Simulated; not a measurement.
# Quasi-harmonic thermodynamics of EuO (Fm-3m), part 2 of 3

How much does EuO expand with temperature?

DFT PBE+U, scalar-relativistic, plane waves, PAW.

So far. Step 2 (A first coarse run): The start is under 1.8 GPa at this level and looks like an insulator or semiconductor on this mesh. Step 4 (Tight relaxation): The residual pressure is 0.0014 GPa, small enough for phonons.

## (5) A faulty attempt

This input was changed on purpose, to see how the program answers.

Input file input.yaml:

```yaml
crystal:
  lattice:
    - [0.0, 2.5882215639, 2.5882215639]
    - [2.5882215639, 0.0, 2.5882215639]
    - [2.5882215639, 2.5882215639, 0.0]
  atoms:
    - { symbol: Eu, position: [0.0, 0.0, 0.0], spin: -7.44 }
    - { symbol: O, position: [0.5, 0.5, 0.5] }
kpoints:
  mp_grid: { grid: [12, 12, 12] }
hamiltonian:
  xc: pbe
  hubbard: { sites: [{ species: Eu, l: f, u_eff: 6.0 }] }
scf:
  occupations: { method: gaussian, width: 0.01 }
  max_iter: 80
output:
  eigenvalues: true
  populations: true
magnetization:
  spin_polarized: true
phonons:
  method: dfpt
  qmesh: [4, 4, 4]
  temperatures: { t_max: 500, t_step: -50 }
  thermal_expansion: {}
```

Run with:

```sh
> dft run input.yaml --threads 4 --pin off --max-ram 8192MiB --backend cpu --events-out ev --progress --plain --runs-dir out
```

Numbers of over 12 decimals in the logs are rounded to 6 here.

Log:

```text
Error: invalid value for `phonons.temperatures.t_step`: must be finite and > 0; got -50 K
```

Wall time 0.02 s (4 threads of Arm Neoverse V2, shared host); peak memory 0.032 GiB.

The input was rejected at the start.

The program's message: “Error: invalid value for `phonons.temperatures.t_step`: must be finite and > 0; got -50 K”

The fault put into the input: a negative temperature step.

## (6) The quasi-harmonic study

The study relaxes the crystal at several strains, solves the phonons on some of them and minimises the free energy at each temperature (static energy, vibrations, the electrons in a metal, and PV under a set pressure); the q-mesh sets how far the force constants reach.

Edit input.yaml of step 5 so:

```diff
@@ -15,3 +15,3 @@
   occupations: { method: gaussian, width: 0.01 }
-  max_iter: 80
+  convergence: { dr2_threshold: 1.0e-10 }
 output:
@@ -23,4 +23,4 @@
   method: dfpt
-  qmesh: [4, 4, 4]
-  temperatures: { t_max: 500, t_step: -50 }
+  qmesh: [2, 2, 2]
+  temperatures: { t_max: 1200.0, t_step: 50 }
   thermal_expansion: {}
```

Log:

```text
[...]
Crystal: 2 atoms, lattice volume = 34.676 Å³
Basis set: ecut = 487.2 eV, 869 PW (Γ), exchange–correlation on 54×54×54 points (8 copies of the dense FFT grid, shifted against one another)
Bands: 20, of which v1, the nominal top of the filled ones, is band 12 counted from 1 (11 counted from 0)
Symmetry: 48 space group operations
[...]
k-points: 72 of 1728
[...]
Starting moments: Σ|m| = 7.44 μB on 1 of 2 sites
[...]
SCF iter   1: F=—  HF=-9335.700802 eV  |F-HF|=—  |Δ(HF+E_count)|=         —  Δρ=3.34e-1 (↑2.60e-1 ↓3.34e-1)  dr2=7.28e0  dr2_m=2.69e1  M=-7.000 μB ∫|m|=7.216 μB  β_m=1.00  ethr=3.10e-3  ⟨swp⟩=6.0  Hψ=11820  notcnv=0
[...]
SCF iter  17: F=-9336.568466 eV  HF=-9336.568466 eV  |F-HF|=3.64e-12  |Δ(HF+E_count)|=    0.00e0  Δρ=1.66e-9 (↑9.64e-10 ↓1.66e-9)  dr2=7.94e-16  dr2_m=3.54e-16  M=-7.000 μB ∫|m|=7.193 μB  ethr=1.00e-12  ⟨swp⟩=2.8  Hψ=8109  notcnv=0
[...]
SCF 1 converged in 17 iterations: F = -9336.568466 eV  dr2 = 7.94e-16
[...]
relax step   1: F+E_penalty+E_count = -9336.56846642 eV  Δ(F+E_penalty+E_count) = +0.000e0 eV  max|allowed force component| = 1.620e-29 eV/Å  Δτ_max = 0.0000 Å  (17 SCF iters, accepted)
SCF converged after 17 iterations
Magnetization: -7.0000 μB (8.0000 up, 15.0000 down)
Absolute magnetization: 7.1932 μB (∫|ρ↑−ρ↓|, with the PAW one-centre terms)
[...]
Per-site moments (μB) at R_I (Å): [(-6.763522, 1.067641), (0.083904, 1.067641)]
Free energy (F): -9336.568466 eV
[...]
Internal energy: -9336.568466 eV  (E = F + TS)
E sigma→0 (E₀):  -9336.568466 eV
Fermi energy:    12.538795 eV
[...]
--- Stress (GPa, compression-positive) ---
        0.016618       0.000000       0.000000
       -0.000000       0.016618       0.000000
        0.000000       0.000000       0.016618
  P = ⅓ Tr σ = 0.0166 GPa (0.166 kbar)
--- Band table (eV; the first three rows and the last of 144) ---
  k-point 0 ↑: bands = [... 8 lower, 14.3312, 16.6186, 16.6186, 16.6186, 18.9416, 18.9416, 20.8167, 22.3079, ... 4 higher]
  k-point 1 ↑: bands = [... 8 lower, 14.6700, 16.5211, 16.7563, 16.7563, 19.1285, 19.1285, 21.0343, 22.2925, ... 4 higher]
  k-point 2 ↑: bands = [... 8 lower, 15.5198, 16.3863, 17.1543, 17.1543, 19.6407, 19.6407, 21.4657, 22.2485, ... 4 higher]
  k-point 71 ↓: bands = [... 8 lower, 11.3864, 11.3864, 11.4814, 11.4814, 11.5281, 11.5628, 11.6670, 15.7806, ... 4 higher]
Occupation matrices written to <dir>
── thermal expansion: 3 new cells, 3 in all ──
thermal expansion: relaxation of cell 2
thermal expansion: relaxation of cell 3
── thermal expansion: 2 new cells, 5 in all ──
thermal expansion: relaxation of cell 4
thermal expansion: lower-state search of cell 4
thermal expansion: electrons of cell 4
thermal expansion: phonons of cell 4
thermal expansion: relaxation of cell 5
thermal expansion: electrons of cell 1
thermal expansion: electrons of cell 2
thermal expansion: electrons of cell 3
thermal expansion: electrons of cell 5
thermal expansion: phonons of cell 5
── thermal expansion: 7 new cells, 12 in all ──
thermal expansion: relaxation of cell 6
thermal expansion: relaxation of cell 7
thermal expansion: relaxation of cell 8
thermal expansion: relaxation of cell 9
thermal expansion: relaxation of cell 10
thermal expansion: relaxation of cell 11
thermal expansion: relaxation of cell 12
thermal expansion: electrons of cell 6
thermal expansion: electrons of cell 7
thermal expansion: electrons of cell 8
thermal expansion: electrons of cell 9
thermal expansion: electrons of cell 10
thermal expansion: electrons of cell 11
thermal expansion: electrons of cell 12
thermal expansion: phonons of cell 6
thermal expansion: phonons of cell 7
thermal expansion: phonons of cell 8
thermal expansion: phonons of cell 9
── thermal expansion: 1 new cells, 13 in all ──
thermal expansion: relaxation of cell 13
thermal expansion: electrons of cell 13
thermal expansion: phonons of cell 13
WARN: thermal expansion: narrow_supercell: the supercell is narrow for a crystal that has a band gap and may be polar, so the expansion can be far off: type phonons.supercell or phonons.qmesh [3, 3, 3] or more in a new run
--- Relaxed structure (1 steps of the walk, 1 accepted, 0 SCFs on fresh bases) ---
  F+E_penalty+E_count = -9336.56846642 eV   max|allowed force component| = 1.620e-29 eV/Å
  atoms:
    - { symbol: Eu, position: [0.0, 0.0, 0.0] }
    - { symbol: O, position: [0.5, 0.5, 0.5] }
--- Thermal expansion: 13 cells in 4 rounds, 0 GPa ---
  no lower state was reached at cell 4
  without vibrations: a 3.66055, b 3.66055, c 3.66055 Å, V 34.6836 Å³, B 86.36 GPa
  at 0 K: a 3.66828, b 3.66828, c 3.66828 Å, V 34.9037 Å³, B 84.31 GPa
  zero-point expansion: a +0.211, b +0.211, c +0.211, V +0.635 %
      T/K        a/Å        b/Å        c/Å       V/Å³ | expansion of a, b, c, V (1e-6/K)   | that of V in the mean from 25 °C | C_P, C_V (J/mol K of the cell) | B_T, B_S (GPa)
     0.00    3.66828    3.66828    3.66828    34.9037 |    0.00    0.00    0.00    0.00 |   36.84 |     0.000     0.000 |    84.31    84.31
   150.00    3.67265    3.67265    3.67265    35.0287 |   14.45   14.45   14.45   43.34 |   50.25 |    38.652    38.168 |    81.35    82.38
   298.15    3.68181    3.68181    3.68181    35.2914 |   18.53   18.53   18.53   55.59 |       - |    47.784    46.281 |    76.78    79.27
   400.00    3.68909    3.68909    3.68909    35.5013 |   20.25   20.25   20.25   60.74 |   58.39 |    50.163    47.847 |    73.39    76.95
   550.00    3.70101    3.70101    3.70101    35.8465 |   22.84   22.84   22.84   68.52 |   62.45 |    52.602    48.822 |    67.81    73.06
   700.00    3.71463    3.71463    3.71463    36.2436 |   26.38   26.38   26.38   79.13 |   67.14 |    55.089    49.260 |    60.93    68.14
   850.00    3.73089    3.73089    3.73089    36.7216 |   32.56   32.56   32.56   97.68 |   73.43 |    58.763    49.505 |    51.62    61.28
  1000.00    3.75278    3.75278    3.75278    37.3719 |   48.83   48.83   48.83  146.49 |   83.99 |    67.525    49.668 |    36.97    50.26
  1150.00  the crystal comes to no rest above 1100 K within reach of its cells: the search for the crystal at rest had not settled after 100 steps
  1200.00  the crystal comes to no rest above 1100 K within reach of its cells: the search for the crystal at rest had not settled after 100 steps
  the static fit leaves 0.004 meV an atom of the energies and, of the stresses, 0.000 GPa of each cell's largest along a strain (root mean squares over the cells), whose Pulay part it has at -0.058 GPa
  vibrations' free energy: its fit leaves 0.0145 meV an atom at the most
  the electrons' free energy at temperature is in it; its fit leaves 0.0097 meV an atom at the most
  free energies summed between the sampled wave vectors
  estimated error of the fitted expansion in any direction: up to 82.297e-6/K, at 1100 K (an estimate, not a bound: it was exceeded on models of known expansion)
  by sums over the sampled wave vectors an expansion of the volume parts by up to 118.39e-6/K
  by a static energy of one degree less an expansion of the volume parts by up to 0.98e-6/K
  the FFT grids of the static calculations differ: 27 × 27 × 27, 30 × 30 × 30
  band gaps on the cells' k-points are 0.237 to 0.973 eV
  narrow_supercell: the supercell is narrow for a crystal that has a band gap and may be polar, so the expansion can be far off: type phonons.supercell or phonons.qmesh [3, 3, 3] or more in a new run
--- Löwdin populations: 2 sites ---
  site symbol       q [e]    m [muB]
     0     Eu     16.3971    -7.0971
     1      O      6.5699     0.1009
  spilling = 0.001432 (of n_electrons = 23.000000)
```

Elapsed: 14 min, on 4 threads; peak memory 2.1 GiB.

Numbers from this step:

```yaml
absolute_magnetization: 7.193 μB
site_moments: -6.764, 0.08390 μB
pressure: 0.01662 GPa
gap_on_the_k_mesh: 0.3939 eV
gap_by_spin: 3.427, 0.3939 eV
volume_expansion_coefficient_at_298_k: 55.59 1e-6/K
c_p_at_298_k: 23.89 J/mol-atom/K
entropy_at_298_k: 33.57 J/mol-atom/K
isothermal_bulk_modulus_at_298_k: 76.78 GPa
grueneisen_parameter_at_298_k: 1.960
volume_at_298_k: 17.65 Å³/atom
principal_linear_expansion_coefficients_at_298_k: 18.53, 18.53, 18.53 1e-6/K
```

Strained cells of the study; zero-point energy where phonons were solved; the pressures are stresses at a fixed cutoff and can carry an offset from the finite basis. Expansion cells, by row:

| cell | \|a\| (Å) | \|b\| (Å) | \|c\| (Å) | V (Å³/atom) | E - E_lowest (meV/atom) | pressure, compression positive (GPa) | gap (eV) | zero-point energy (meV/atom) |
| --- | --- | --- | --- | --- | --- | --- | --- | --- |
| 1 | 3.66 | 3.66 | 3.66 | 17.34 | 0.003 | -0.041 | 0.3939 | - |
| 2 | 3.69 | 3.69 | 3.69 | 17.76 | 2.575 | -1.999 | 0.5176 | - |
| 3 | 3.631 | 3.631 | 3.631 | 16.93 | 2.761 | 2.136 | 0.2672 | - |
| 4 | 3.661 | 3.661 | 3.661 | 17.35 | 0 | -0.076 | 0.3961 | 34.12 |
| 5 | 3.679 | 3.679 | 3.679 | 17.61 | 1.059 | -1.324 | 0.4738 | 33.24 |
| 6 | 3.707 | 3.707 | 3.707 | 18.02 | 6.628 | -3.091 | 0.5913 | 31.88 |
| 7 | 3.731 | 3.731 | 3.731 | 18.36 | 14.63 | -4.413 | 0.6859 | 30.74 |
| 8 | 3.755 | 3.755 | 3.755 | 18.72 | 25.57 | -5.622 | 0.7785 | 29.59 |
| 9 | 3.779 | 3.779 | 3.779 | 19.07 | 39.31 | -6.724 | 0.869 | 28.43 |
| 10 | 3.624 | 3.624 | 3.624 | 16.83 | 4.219 | 2.679 | 0.237 | - |
| 11 | 3.643 | 3.643 | 3.643 | 17.09 | 1.025 | 1.257 | 0.3171 | - |
| 12 | 3.809 | 3.809 | 3.809 | 19.54 | 60.35 | -7.969 | 0.9727 | - |
| 13 | 3.807 | 3.807 | 3.807 | 19.51 | 58.92 | -7.896 | 0.9728 | 27.01 |

Quasi-harmonic; a, b, c are the run's own cell vectors. Expansion, by row:

| T (K) | a (Å) | b (Å) | c (Å) | alpha (deg) | beta (deg) | gamma (deg) | cell volume (Å³/cell) | alpha_a (1e-6/K) | alpha_b (1e-6/K) | alpha_c (1e-6/K) | alpha_V (1e-6/K) | C_P (J/mol-atom/K) | C_V (J/mol-atom/K) | S (J/mol-atom/K) | B_T (GPa) | B_S (GPa) | Grueneisen | extrapolation | fit error (1e-6/K) |
| --- | --- | --- | --- | --- | --- | --- | --- | --- | --- | --- | --- | --- | --- | --- | --- | --- | --- | --- | --- |
| 0 | 3.668 | 3.668 | 3.668 | 60 | 60 | 60 | 34.9 | 0 | 0 | 0 | 0 | 0 | 0 | 0 | 84.31 | 84.31 | - | 0 | 0 |
| 50 | 3.669 | 3.669 | 3.669 | 60 | 60 | 60 | 34.91 | 5.66 | 5.66 | 5.66 | 16.99 | 7.44 | 7.427 | 3.825 | 83.92 | 84.06 | 2.018 | 0 | 0.15 |
| 100 | 3.67 | 3.67 | 3.67 | 60 | 60 | 60 | 34.96 | 11.28 | 11.28 | 11.28 | 33.84 | 15.06 | 14.96 | 11.54 | 82.77 | 83.32 | 1.971 | 0 | 0.06 |
| 150 | 3.673 | 3.673 | 3.673 | 60 | 60 | 60 | 35.03 | 14.45 | 14.45 | 14.45 | 43.34 | 19.33 | 19.08 | 18.54 | 81.35 | 82.38 | 1.949 | 0 | 0.25 |
| 200 | 3.675 | 3.675 | 3.675 | 60 | 60 | 60 | 35.11 | 16.31 | 16.31 | 16.31 | 48.92 | 21.65 | 21.25 | 24.45 | 79.85 | 81.37 | 1.944 | 0 | 0.39 |
| 250 | 3.679 | 3.679 | 3.679 | 60 | 60 | 60 | 35.2 | 17.57 | 17.57 | 17.57 | 52.72 | 23.02 | 22.45 | 29.44 | 78.3 | 80.31 | 1.949 | 0 | 0.48 |
| 298.1 | 3.682 | 3.682 | 3.682 | 60 | 60 | 60 | 35.29 | 18.53 | 18.53 | 18.53 | 55.59 | 23.89 | 23.14 | 33.57 | 76.78 | 79.27 | 1.96 | 0 | 0.49 |
| 300 | 3.682 | 3.682 | 3.682 | 60 | 60 | 60 | 35.3 | 18.56 | 18.56 | 18.56 | 55.69 | 23.92 | 23.16 | 33.72 | 76.72 | 79.23 | 1.96 | 0 | 0.49 |
| 350 | 3.685 | 3.685 | 3.685 | 60 | 60 | 60 | 35.4 | 19.43 | 19.43 | 19.43 | 58.28 | 24.57 | 23.62 | 37.46 | 75.08 | 78.11 | 1.975 | 0 | 0.43 |
| 400 | 3.689 | 3.689 | 3.689 | 60 | 60 | 60 | 35.5 | 20.25 | 20.25 | 20.25 | 60.74 | 25.08 | 23.92 | 40.77 | 73.39 | 76.95 | 1.992 | 0 | 0.32 |
| 450 | 3.693 | 3.693 | 3.693 | 60 | 60 | 60 | 35.61 | 21.06 | 21.06 | 21.06 | 63.19 | 25.52 | 24.14 | 43.76 | 71.63 | 75.73 | 2.011 | 0 | 0.17 |
| 500 | 3.697 | 3.697 | 3.697 | 60 | 60 | 60 | 35.73 | 21.92 | 21.92 | 21.92 | 65.76 | 25.92 | 24.29 | 46.47 | 69.78 | 74.44 | 2.032 | 0 | 0.17 |
| 550 | 3.701 | 3.701 | 3.701 | 60 | 60 | 60 | 35.85 | 22.84 | 22.84 | 22.84 | 68.52 | 26.3 | 24.41 | 48.95 | 67.81 | 73.06 | 2.054 | 0 | 0.45 |
| 600 | 3.705 | 3.705 | 3.705 | 60 | 60 | 60 | 35.97 | 23.86 | 23.86 | 23.86 | 71.58 | 26.69 | 24.5 | 51.26 | 65.7 | 71.57 | 2.079 | 0 | 0.74 |
| 650 | 3.71 | 3.71 | 3.71 | 60 | 60 | 60 | 36.1 | 25.02 | 25.02 | 25.02 | 75.07 | 27.1 | 24.57 | 53.41 | 63.42 | 69.94 | 2.106 | 0 | 1.05 |
| 700 | 3.715 | 3.715 | 3.715 | 60 | 60 | 60 | 36.24 | 26.38 | 26.38 | 26.38 | 79.13 | 27.54 | 24.63 | 55.43 | 60.93 | 68.14 | 2.136 | 0 | 1.34 |
| 750 | 3.72 | 3.72 | 3.72 | 60 | 60 | 60 | 36.39 | 28 | 28 | 28 | 83.99 | 28.05 | 24.68 | 57.35 | 58.18 | 66.13 | 2.17 | 0 | 1.56 |
| 800 | 3.725 | 3.725 | 3.725 | 60 | 60 | 60 | 36.55 | 30 | 30 | 30 | 90 | 28.65 | 24.72 | 59.18 | 55.11 | 63.87 | 2.208 | 0 | 1.63 |
| 850 | 3.731 | 3.731 | 3.731 | 60 | 60 | 60 | 36.72 | 32.56 | 32.56 | 32.56 | 97.68 | 29.38 | 24.75 | 60.94 | 51.62 | 61.28 | 2.253 | 0 | 1.4 |
| 900 | 3.737 | 3.737 | 3.737 | 60 | 60 | 60 | 36.91 | 36 | 36 | 36 | 108 | 30.34 | 24.78 | 62.64 | 47.6 | 58.26 | 2.305 | 0 | 0.71 |
| 950 | 3.744 | 3.744 | 3.744 | 60 | 60 | 60 | 37.12 | 40.94 | 40.94 | 40.94 | 122.8 | 31.67 | 24.81 | 64.32 | 42.83 | 54.68 | 2.37 | 0 | 1.48 |
| 1000 | 3.753 | 3.753 | 3.753 | 60 | 60 | 60 | 37.37 | 48.83 | 48.83 | 48.83 | 146.5 | 33.76 | 24.83 | 65.99 | 36.97 | 50.26 | 2.454 | 0 | 6.34 |
| 1050 | 3.763 | 3.763 | 3.763 | 60 | 60 | 60 | 37.68 | 64.28 | 64.28 | 64.28 | 192.8 | 37.81 | 24.86 | 67.72 | 29.23 | 44.47 | 2.574 | 0 | 20.07 |
| 1100 | 3.779 | 3.779 | 3.779 | 60 | 60 | 60 | 38.16 | 119.3 | 119.3 | 119.3 | 358 | 52.2 | 24.88 | 69.72 | 16.87 | 35.39 | 2.789 | 0 | 82.3 |

Table of expansion coefficient by temperature; values in 1e-6/K:

| temperature (K) | volume | principal 1 |
| --- | --- | --- |
| 0 | 0 | 0 |
| 50 | 17.0 | 5.66 |
| 100 | 33.8 | 11.3 |
| 150 | 43.3 | 14.4 |
| 200 | 48.9 | 16.3 |
| 250 | 52.7 | 17.6 |
| 298 | 55.6 | 18.5 |
| 300 | 55.7 | 18.6 |
| 350 | 58.3 | 19.4 |
| 400 | 60.7 | 20.2 |
| 450 | 63.2 | 21.1 |
| 500 | 65.8 | 21.9 |
| 550 | 68.5 | 22.8 |
| 600 | 71.6 | 23.9 |
| 650 | 75.1 | 25.0 |
| 700 | 79.1 | 26.4 |
| 750 | 84.0 | 28 |
| 800 | 90 | 30 |
| 850 | 97.7 | 32.6 |
| 900 | 108 | 36 |
| 950 | 123 | 40.9 |
| 1000 | 146 | 48.8 |
| 1050 | 193 | 64.3 |
| 1100 | 358 | 119 |

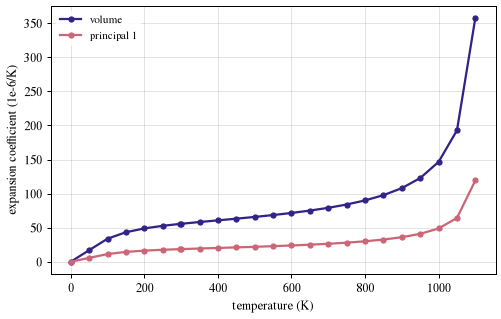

Expansion coefficient, plotted against temperature.

At 298 K the volume expansion is 55.6 × 10⁻⁶/K and B_T is 76.8 GPa. The log warns that this q-mesh is too narrow, so the figure can be far off. The program raised the cutoff to 487.2 eV by itself: with no cutoff typed, the study takes about 1.16 times the default for its relaxations and scales it with the volume for the phonons.

(Continued in part 3 of 3.)

[Logs are printed without paths, hosts, clocks, repeated set-up lines and the standing remarks that a program may print on its own settings, such as how far it seeks lower states.]

[Hosts, paths, dates, database ids (printed as entryN), source tags and the programs' standing remarks are cut or masked in the printed files.]

[A step with changed settings may run another functional than the one named; its input shows which.]
